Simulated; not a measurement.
# C on a Au(110) slab cut from the Fm-3m phase: a line through an energy map

How does the energy of C on a Au(110) slab cut from the Fm-3m phase (4 atoms of substrate and one adsorbate in a 1 × 1 cell) vary with position of C5 along the diagonal of the surface cell, from above Au4, at height of C5 above the plane of Au4 = 3.17 Å?

The COD cell was measured well above room temperature, so it is larger than a cold one.

Program: an electronic-structure code. Level of theory: DFT PBE, scalar-relativistic, plane waves, PAW. These are calculated values, not measurements.

6 further runs of the same task are left out: 1 that didn't finish, 5 set aside as unsound or not needed.

### 1 The starting structure

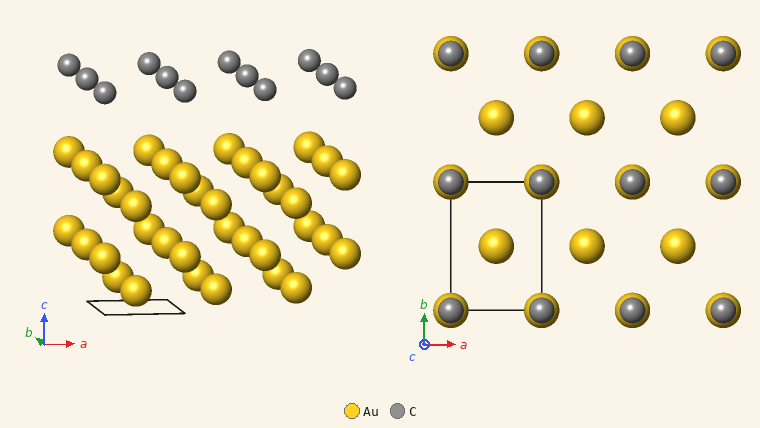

The starting structure, seen from the side (left, normal up) and from above (right) (gold amber, carbon grey; 3×2 surface cells, with atoms on the cell's edges repeated; the outline under the slab is one cell, and the vacuum is left out).

Coordinates:

```
Au C
1.0
     2.94020    0.00000    0.00000
     0.00000    4.15808    0.00000
     0.00000    0.00000   21.34714
Au C
4 1
Direct
  0.50000 0.50000 0.18738
  0.00000 0.00000 0.25625
  0.50000 0.50000 0.33231
  0.00000 0.00000 0.39102
  0.00000 0.00000 0.53952
```

This is the geometry of the first run shown, built on a cell relaxed beforehand with the same method.

### 2 Plan of the line

Atoms count from 1 in the order of the input.

C is moved along a line over the surface and along the normal, above a rigid substrate.

First coordinate, position of C5 along the diagonal of the surface cell, from above Au4: 8 values from 0.00 to 4.46 Å, periodic. Second coordinate, height of C5 above the plane of Au4: 8 values from 0.43 to 3.87 Å.

Nothing else is relaxed. Points are written as (first, second).

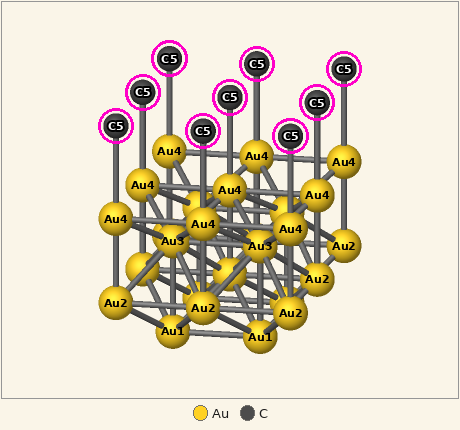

The geometry at (0.00 Å, 3.17 Å). Rings mark the moved atoms.

### 3 Point (0.00 Å, 3.17 Å)

The cell repeats along c, and a dipole correction in the vacuum removes the field between the copies.

File input.yaml:

```yaml
crystal:
  lattice:
    - [2.9402049729, 0.0, 0.0]
    - [0.0, 4.1580777488, 0.0]
    - [0.0, 0.0, 21.3471429244]
  atoms:
    - { symbol: Au, position: [0.5, 0.5, 0.1873787052] }
    - { symbol: Au, position: [0.0, 0.0, 0.2562451803] }
    - { symbol: Au, position: [0.5, 0.5, 0.3323141264] }
    - { symbol: Au, position: [0.0, 0.0, 0.3910192082] }
    - { symbol: C, position: [0.0, 0.0, 0.5395168321], spin: 2.0 }
basis:
  ecutwfc: 420
kpoints:
  mp_grid: { grid: [9, 7, 1] }
hamiltonian:
  xc: pbe
scf:
  occupations: { method: gaussian, width: 0.1 }
output:
  forces: true
  eigenvalues: true
  populations: true
magnetization:
  spin_polarized: true
efield:
  axis: 3
  dipole_correction: true
  ramp_width: 0.04
```

On the command line:

```console
dft run input.yaml --threads 1 --pin off --max-ram 3072MiB --backend cpu --events-out ev --progress --plain --runs-dir out
```

Log, cut to the lines that bear on the results:

```text
Warning: RAYON_NUM_THREADS=1 ignored (pool sized by the plan → 1); use --threads N
[...]
Pseudopotentials: kind: paw
Pseudopotential: Au, paw, valence charge 19, recommended cutoff 420 eV (normal), Au.paw
Pseudopotential: C, paw, valence charge 4, recommended cutoff 420 eV (normal), C.paw
Functional definition: PBE
[...]
Crystal: 5 atoms, lattice volume = 260.982 Å³
Basis set: ecut = 420 eV, 5059 PW (Γ), exchange–correlation on 40×60×288 points (8 copies of the dense FFT grid, shifted against one another)
Bands: 50, of which v1, the nominal top of the filled ones, is band 40 counted from 1 (39 counted from 0)
Symmetry: 4 space group operations
k-points: 20 of 63
[...]
Starting moments: Σ|m| = 2 μB on 1 of 5 sites
[...]
SCF iter   1: F=—  HF=-52841.436121 eV  |F-HF|=—  |Δ(HF+E_count)|=         —  Δρ=2.70e-2 (↑2.70e-2 ↓2.12e-2)  dr2=2.63e1  dr2_m=1.42e-1  M=2.380 μB ∫|m|=2.445 μB  β_m=1.00  ethr=3.10e-3  p=0.000 e·Å  D=8.73e-7 V/Å  ΔV_dip=-0.00 eV  dr2_dipole=9.19e0  V_vac-E_F(+/−)=5.10/5.10 eV  ⟨swp⟩=7.2 [...]
spin=Collinear: LDOS preconditioning applied to the charge; magnetization (m = ρ↑ − ρ↓) channel mixes plain (no charge-response kernel on spin).
[...]
spin-set hold released at iteration 15 (site moments contracting): the magnetisation degrees of freedom join the quasi-Newton model from the next iteration; the mixer history was flushed
[...]
SCF converged after 20 iterations
Magnetization: 1.9391 μB (40.9696 up, 39.0304 down)
Absolute magnetization: 2.0628 μB (∫|ρ↑−ρ↓|, with the PAW one-centre terms)
Spin contamination: 0.1432 ħ² per cell (⟨S²⟩ above its minimum at these occupations)
Per-site moments (μB) at R_I (Å): [(-0.003677649005970276, 1.21283455132125), (-0.012062261353630676, 1.1867791798823295), (0.004527852013694311, 1.170662975229405), (-0.0018690410921813365, 1.170662975229405), (1.6215955298739928, 1.21283455132125)]
Free energy (F): -52839.729482 eV
[...]
E sigma→0 (E₀):  -52839.719834 eV
Entropy (-TS):   -0.019295 eV (-3.859 meV/atom)
Fermi energy:    1.646617 eV
Dipole field:    D = -0.049858 V/Å  (p = -0.071909 e·Å, saw-weighted, corrected)
Work function:   Φ+ = 6.0574 eV   Φ− = 4.9931 eV
Levels:          The Fermi level and band energies are counted from a zero that moves with the ramp; work functions are not
[...]
--- Forces (eV/Å), atoms counted from 1 ---
  atom   1  Au     0.00000000     0.00000000     0.60261610
  atom   2  Au     0.00000000    -0.00000000    -0.41364030
  atom   3  Au     0.00000000    -0.00000000    -0.12395703
  atom   4  Au     0.00000000     0.00000000     0.56732740
  atom   5  C      0.00000000    -0.00000000    -0.63233355
[...]
--- Band table (eV; the first three rows and the last of 40) ---
[...]
--- Löwdin populations: 5 sites ---
  site symbol       q [e]    m [muB]
     0     Au     18.9513    -0.0087
     1     Au     18.8333    -0.0181
     2     Au     18.8437     0.0013
     3     Au     18.8263    -0.0253
     4      C      4.0937     1.9886
  spilling = 0.005647 (of n_electrons = 80.000000)
```

Wall time 77 s (1 thread of Arm Neoverse V2, shared host); peak memory 0.63 GiB.

From the log: work function 6.06 eV (top face), 4.99 eV (bottom face); dipole along +c -0.072 e·Å per cell.

### 4 Grid point (0.64 Å, 3.17 Å)

input.yaml: that of step 3 with these lines changed.

```diff
@@ -10,3 +10,3 @@
     - { symbol: Au, position: [0.0, 0.0, 0.3910192082] }
-    - { symbol: C, position: [0.0, 0.0, 0.5395168321], spin: 2.0 }
+    - { symbol: C, position: [0.125, 0.125, 0.5395168321], spin: 2.0 }
 basis:
```

On the command line:

```console
dft run input.yaml --threads 1 --pin off --max-ram 3072MiB --backend cpu --events-out ev --progress --plain --runs-dir out
```

Log, cut to the lines that bear on the results:

```text
Warning: RAYON_NUM_THREADS=1 ignored (pool sized by the plan → 1); use --threads N
[...]
[... 4 set-up lines as earlier in the session ...]
[...]
Crystal: 5 atoms, lattice volume = 260.982 Å³
Basis set: ecut = 420 eV, 5059 PW (Γ), exchange–correlation on 40×60×288 points (8 copies of the dense FFT grid, shifted against one another)
Bands: 50, of which v1, the nominal top of the filled ones, is band 40 counted from 1 (39 counted from 0)
Symmetry: 1 space group operations
k-points: 32 of 63 (time reversal used)
[...]
Starting moments: Σ|m| = 2 μB on 1 of 5 sites
[...]
Free energy (F): -52839.695561 eV
[...]
E sigma→0 (E₀):  -52839.685917 eV
Entropy (-TS):   -0.019288 eV (-3.858 meV/atom)
Fermi energy:    1.651141 eV
Dipole field:    D = -0.050166 V/Å  (p = -0.072354 e·Å, saw-weighted, corrected)
Work function:   Φ+ = 6.0567 eV   Φ− = 4.9858 eV
Levels:          The Fermi level and band energies are counted from a zero that moves with the ramp; work functions are not
[...]
--- Forces (eV/Å), atoms counted from 1 ---
  atom   1  Au    -0.00081540    -0.00355284     0.60849577
  atom   2  Au    -0.00201110    -0.00605102    -0.42539704
  atom   3  Au     0.00310991     0.01671013    -0.11398378
  atom   4  Au     0.04663018     0.08046668     0.49068840
  atom   5  C     -0.04691451    -0.08756757    -0.55980072
[...]
--- Band table (eV; the first three rows and the last of 64) ---
[...]
--- Löwdin populations: 5 sites ---
  site symbol       q [e]    m [muB]
     0     Au     18.9507    -0.0098
     1     Au     18.8335    -0.0185
     2     Au     18.8430    -0.0001
     3     Au     18.8291    -0.0280
     4      C      4.0920     1.9967
  spilling = 0.005647 (of n_electrons = 80.000000)
```

Run time: 1.8 min. Hardware: 1 thread of Arm Neoverse V2, shared host; peak memory 0.78 GiB.

This gives work function 6.06 eV (top face), 4.99 eV (bottom face); dipole along +c -0.072 e·Å per cell.

### 5 Grid point (1.27 Å, 3.17 Å)

input.yaml: that of step 4 with these lines changed.

```diff
@@ -10,3 +10,3 @@
     - { symbol: Au, position: [0.0, 0.0, 0.3910192082] }
-    - { symbol: C, position: [0.125, 0.125, 0.5395168321], spin: 2.0 }
+    - { symbol: C, position: [0.25, 0.25, 0.5395168321], spin: 2.0 }
 basis:
```

On the command line:

```console
dft run input.yaml --threads 1 --pin off --max-ram 3072MiB --backend cpu --events-out ev --progress --plain --runs-dir out
```

Log, cut to the lines that bear on the results:

```text
Warning: RAYON_NUM_THREADS=1 ignored (pool sized by the plan → 1); use --threads N
[...]
[... 4 set-up lines as earlier in the session ...]
[...]
Crystal: 5 atoms, lattice volume = 260.982 Å³
Basis set: ecut = 420 eV, 5059 PW (Γ), exchange–correlation on 40×60×288 points (8 copies of the dense FFT grid, shifted against one another)
Bands: 50, of which v1, the nominal top of the filled ones, is band 40 counted from 1 (39 counted from 0)
[... 1 set-up line as earlier in the session ...]
k-points: 32 of 63 (time reversal used)
[...]
Starting moments: Σ|m| = 2 μB on 1 of 5 sites
[...]
Free energy (F): -52839.620599 eV
[...]
E sigma→0 (E₀):  -52839.610410 eV
Entropy (-TS):   -0.020378 eV (-4.076 meV/atom)
Fermi energy:    1.660674 eV
Dipole field:    D = -0.051097 V/Å  (p = -0.073696 e·Å, saw-weighted, corrected)
Work function:   Φ+ = 6.0608 eV   Φ− = 4.9700 eV
Levels:          The Fermi level and band energies are counted from a zero that moves with the ramp; work functions are not
[...]
--- Forces (eV/Å), atoms counted from 1 ---
  atom   1  Au    -0.00082571    -0.00343728     0.62025828
  atom   2  Au    -0.00196166    -0.00804846    -0.45242328
  atom   3  Au     0.00353735     0.02217965    -0.08785357
  atom   4  Au     0.04961131     0.10337467     0.32290978
  atom   5  C     -0.05036122    -0.11407241    -0.40289208
[...]
--- Band table (eV; the first three rows and the last of 64) ---
[...]
--- Löwdin populations: 5 sites ---
  site symbol       q [e]    m [muB]
     0     Au     18.9494    -0.0141
     1     Au     18.8341    -0.0216
     2     Au     18.8416    -0.0050
     3     Au     18.8361    -0.0348
     4      C      4.0880     2.0127
  spilling = 0.005636 (of n_electrons = 80.000000)
```

Run time: 2.3 min. Hardware: 1 thread of Arm Neoverse V2, shared host; peak memory 0.78 GiB.

This gives work function 6.06 eV (top face), 4.97 eV (bottom face); dipole along +c -0.074 e·Å per cell.

### 6 The run at (1.91 Å, 3.17 Å)

input.yaml: that of step 5 with these lines changed.

```diff
@@ -10,3 +10,3 @@
     - { symbol: Au, position: [0.0, 0.0, 0.3910192082] }
-    - { symbol: C, position: [0.25, 0.25, 0.5395168321], spin: 2.0 }
+    - { symbol: C, position: [0.375, 0.375, 0.5395168321], spin: 2.0 }
 basis:
```

On the command line:

```console
dft run input.yaml --threads 1 --pin off --max-ram 3072MiB --backend cpu --events-out ev --progress --plain --runs-dir out
```

Log, cut to the lines that bear on the results:

```text
Warning: RAYON_NUM_THREADS=1 ignored (pool sized by the plan → 1); use --threads N
[...]
[... 4 set-up lines as earlier in the session ...]
[...]
Crystal: 5 atoms, lattice volume = 260.982 Å³
Basis set: ecut = 420 eV, 5059 PW (Γ), exchange–correlation on 40×60×288 points (8 copies of the dense FFT grid, shifted against one another)
Bands: 50, of which v1, the nominal top of the filled ones, is band 40 counted from 1 (39 counted from 0)
[... 1 set-up line as earlier in the session ...]
k-points: 32 of 63 (time reversal used)
[...]
Starting moments: Σ|m| = 2 μB on 1 of 5 sites
[...]
Free energy (F): -52839.555323 eV
[...]
E sigma→0 (E₀):  -52839.544003 eV
Entropy (-TS):   -0.022639 eV (-4.528 meV/atom)
Fermi energy:    1.665094 eV
Dipole field:    D = -0.052299 V/Å  (p = -0.075430 e·Å, saw-weighted, corrected)
Work function:   Φ+ = 6.0767 eV   Φ− = 4.9602 eV
Levels:          The Fermi level and band energies are counted from a zero that moves with the ramp; work functions are not
[...]
--- Forces (eV/Å), atoms counted from 1 ---
  atom   1  Au    -0.00036601    -0.00100627     0.62837791
  atom   2  Au    -0.00085448    -0.00570174    -0.47931057
  atom   3  Au     0.00176265     0.01489376    -0.06070363
  atom   4  Au     0.02344716     0.06629636     0.17976533
  atom   5  C     -0.02398671    -0.07448151    -0.26810069
[...]
--- Band table (eV; the first three rows and the last of 64) ---
[...]
--- Löwdin populations: 5 sites ---
  site symbol       q [e]    m [muB]
     0     Au     18.9479    -0.0189
     1     Au     18.8352    -0.0249
     2     Au     18.8400    -0.0107
     3     Au     18.8434    -0.0399
     4      C      4.0838     2.0253
  spilling = 0.005620 (of n_electrons = 80.000000)
```

Run time: 2 min. Hardware: 1 thread of Arm Neoverse V2, shared host; peak memory 0.78 GiB.

Read from this run: work function 6.08 eV (top face), 4.96 eV (bottom face); dipole along +c -0.075 e·Å per cell.

### 7 The run at (2.55 Å, 3.17 Å)

input.yaml: that of step 6 with these lines changed.

```diff
@@ -10,3 +10,3 @@
     - { symbol: Au, position: [0.0, 0.0, 0.3910192082] }
-    - { symbol: C, position: [0.375, 0.375, 0.5395168321], spin: 2.0 }
+    - { symbol: C, position: [0.5, 0.5, 0.5395168321], spin: 2.0 }
 basis:
```

On the command line:

```console
dft run input.yaml --threads 1 --pin off --max-ram 3072MiB --backend cpu --events-out ev --progress --plain --runs-dir out
```

Log, cut to the lines that bear on the results:

```text
Warning: RAYON_NUM_THREADS=1 ignored (pool sized by the plan → 1); use --threads N
[...]
[... 4 set-up lines as earlier in the session ...]
[...]
Crystal: 5 atoms, lattice volume = 260.982 Å³
Basis set: ecut = 420 eV, 5059 PW (Γ), exchange–correlation on 40×60×288 points (8 copies of the dense FFT grid, shifted against one another)
Bands: 50, of which v1, the nominal top of the filled ones, is band 40 counted from 1 (39 counted from 0)
[... 1 set-up line as earlier in the session ...]
k-points: 20 of 63
[...]
Starting moments: Σ|m| = 2 μB on 1 of 5 sites
[...]
Free energy (F): -52839.531113 eV
[...]
E sigma→0 (E₀):  -52839.519235 eV
Entropy (-TS):   -0.023756 eV (-4.751 meV/atom)
Fermi energy:    1.665547 eV
Dipole field:    D = -0.052945 V/Å  (p = -0.076362 e·Å, saw-weighted, corrected)
Work function:   Φ+ = 6.0878 eV   Φ− = 4.9576 eV
Levels:          The Fermi level and band energies are counted from a zero that moves with the ramp; work functions are not
[...]
--- Forces (eV/Å), atoms counted from 1 ---
  atom   1  Au     0.00000000     0.00000000     0.62890184
  atom   2  Au     0.00000000    -0.00000000    -0.49241529
  atom   3  Au     0.00000000    -0.00000000    -0.04841839
  atom   4  Au     0.00000000     0.00000000     0.12975854
  atom   5  C      0.00000000    -0.00000000    -0.21785264
[...]
--- Band table (eV; the first three rows and the last of 40) ---
[...]
--- Löwdin populations: 5 sites ---
  site symbol       q [e]    m [muB]
     0     Au     18.9473    -0.0214
     1     Au     18.8361    -0.0267
     2     Au     18.8393    -0.0140
     3     Au     18.8469    -0.0418
     4      C      4.0820     2.0294
  spilling = 0.005605 (of n_electrons = 80.000000)
```

It took 88 s on 1 thread of Arm Neoverse V2, shared host; peak memory 0.64 GiB.

This gives work function 6.09 eV (top face), 4.96 eV (bottom face); dipole along +c -0.076 e·Å per cell.

### 8 What came out

| position of C5 along the diagonal of the surface cell, from above Au4 (Å) | step | energy (eV) | slope (eV per Å) | magnetic moment (μB per cell) | work function of the top face (eV) | dipole moment (e·Å) |
| --- | --- | --- | --- | --- | --- | --- |
| 0.00 | 3 | 0.00 | 0.00 | 1.939 | 6.057 | −0.072 |
| 0.64 | 4 | 0.034 | 0.10 | 1.943 | 6.057 | −0.072 |
| 1.27 | 5 | 0.11 | 0.12 | 1.939 | 6.061 | −0.074 |
| 1.91 | 6 | 0.17 | 0.07 | 1.928 | 6.077 | −0.075 |
| 2.55 | 7 | 0.20 | 0.00 | 1.919 | 6.088 | −0.076 |
| 3.18 | – | 0.17 | −0.07 | 1.928 | 6.077 | −0.075 |
| 3.82 | – | 0.11 | −0.12 | 1.939 | 6.061 | −0.074 |
| 4.46 | – | 0.034 | −0.10 | 1.943 | 6.057 | −0.072 |

Energies count from the lowest point of the line. Rows without a step come from runs not printed here or follow by symmetry. Slopes come from the forces (and the stress, where the cell changes), not from differences of energies.

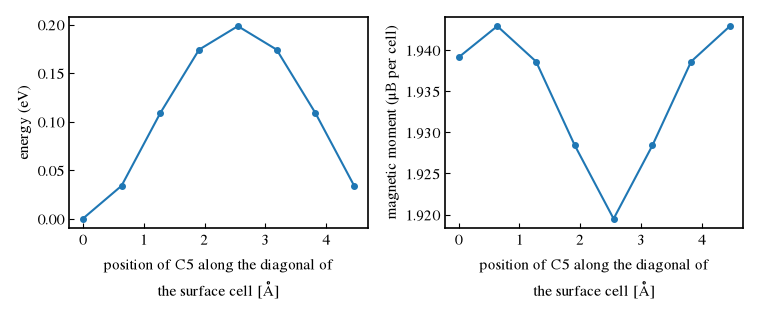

Energy and magnetic moment along the line.

The lowest point of the line is at 0.00 Å. The highest point computed, at 2.55 Å, lies 0.20 eV above the lowest. This is one cut through a surface in two coordinates; the map's lowest point lies off it. The host is rigid and the atom is kept to this plane, so wells and barriers of the map are not those of diffusion. Spin-orbit coupling is left out for Au.
